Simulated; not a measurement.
## Electronic structure of HoSi2 in real space

```
Ho Si
1.0
     3.81600    0.00000    0.00000
    -1.90800    3.30475    0.00000
     0.00000    0.00000    4.10700
Ho Si
1 2
Direct
  0.00000 0.00000 0.00000
  0.66667 0.33333 0.50000
  0.33333 0.66667 0.50000
```

Space group P6/mmm; computed pressure about 13 GPa in this cell; the SCF solution may not be the lowest one; no Hubbard U on the f states and no spin–orbit coupling; the program warned that a lower state may break the symmetry and an open shell was started evenly filled; spin-polarised.

All numbers below come from Kohn-Sham DFT of a periodic cell, PBE, built-in PAW.

The density is the valence pseudo-density of a PAW calculation; it isn't the true density close to the nuclei.

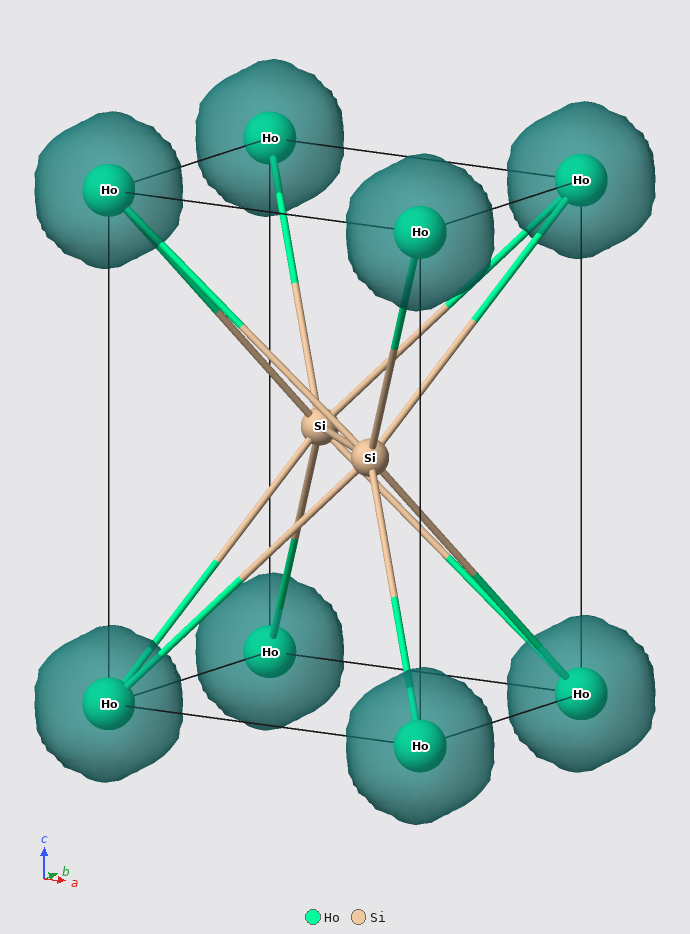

Figure 1. Isosurface of the magnetisation density (up minus down) at +1 e/Å³ (teal), seen slightly off an axis. Sticks mark near contacts.

Where is the spin, and how is it ordered?

The spin density sits on Ho: +3.5 μB in one cell of 3 atoms: parallel moments, as they must be, since the calculation's own cell holds one magnetic site. The cell of the calculation (3 atoms) carries 3.3 μB of net spin moment.

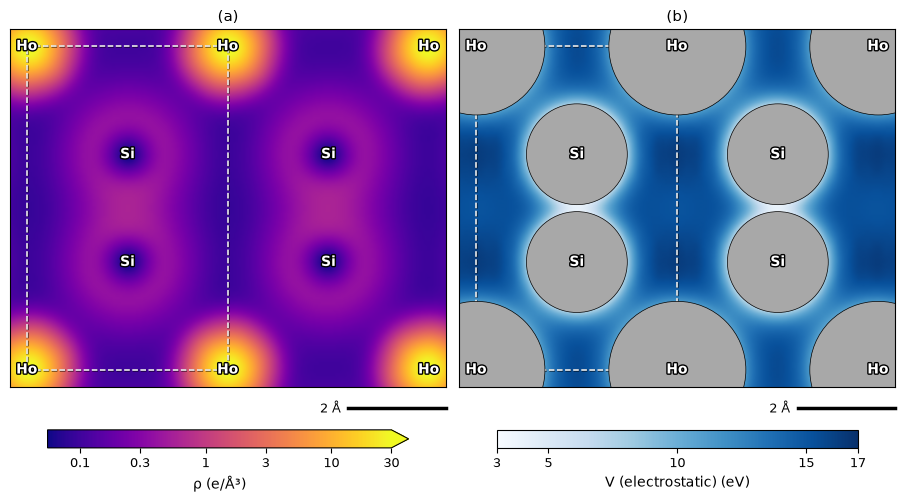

Figure 2. (a) valence charge density (pseudo); (b) electrostatic potential energy of an electron on the (110) plane of the conventional cell. Grey discs cover the atomic cores in the potential map.

Interpret the plot.

- The section cuts through Ho and Si sites.
- Si–Si (2.20 Å): the density is about 0.6 e/Å³ at the midpoint.
- Ho–Si (3.01 Å): the density is about 0.19 e/Å³ at the midpoint.
- Between the atoms the lowest density in this plane is 0.09 e/Å³.
- Outside the cores the potential energy rises away from the atoms and is highest about 2.0 Å from the nearest atoms; its zero is arbitrary.

The PBE single point behind this (3 atoms in its input) took 34 s of wall time on 2 threads of AMD EPYC 9R14 (Zen 4), with a peak memory of 0.54 GiB. Launch command: `dft run input.yaml --threads 2 --pin off --max-ram 5120MiB --backend cpu --events-out ev --progress --plain --runs-dir out`. The host was shared, so the time is rough. The program was a development build.
